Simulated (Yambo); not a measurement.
# Optical absorption of AgBr with and without excitons

Bromargyrite (AgBr), cubic, space group Fm3̄m (No. 225); a = 5.774 Å. Yambo solved the Bethe–Salpeter equation on PBE bands, whose empty ones were raised by 1.89 eV, with 6 filled and 6 empty bands (spin–orbit coupling is included, and each band holds one electron). The dashed curve leaves the interaction of electron and hole out. All lines were widened by a Gaussian of 0.59 eV.

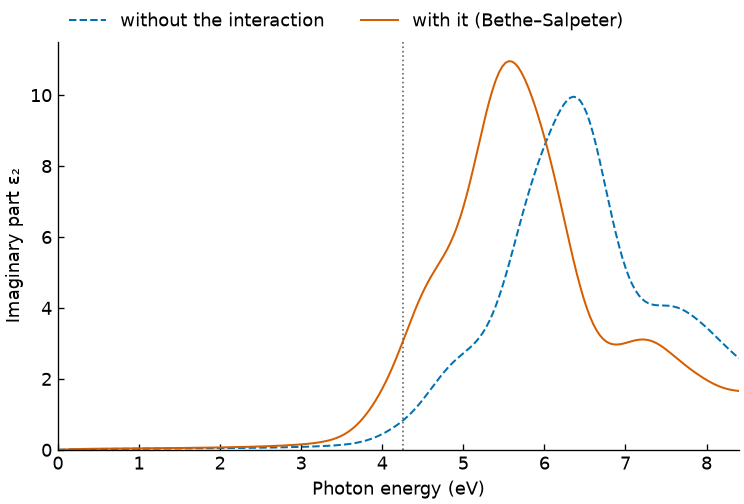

The dotted line marks the smallest vertical gap on the mesh, 4.25 eV. The run's lowest bright exciton lies at 4.04 eV, 0.21 eV below that gap: an electron and a hole bound to each other. The wide lines of the plot merge it with its neighbours. The interaction adds strength to the first part of the spectrum. The tallest peak lies at 5.6 eV with the interaction and at 6.4 eV without.

On a mesh of 8 × 8 × 8 k-points a binding energy isn't settled, but the trend is clear. All energies rest on the gap that was put in, which can be off by over 1 eV. Only the bands nearest the gap take part, so both curves lack strength, most of all at high energy.

Values given without a source come from calculations.

Cost of the run (Yambo, BSE, from stored screening, PBE, spin-orbit, AgBr, 2 atoms, k-mesh 8×8×8, cutoff 76 Ry, 6 empty bands): 6.4 min of wall time on 2 MPI ranks × 2 threads of Arm Neoverse V1, shared host. The earlier runs whose files it reads are not counted.
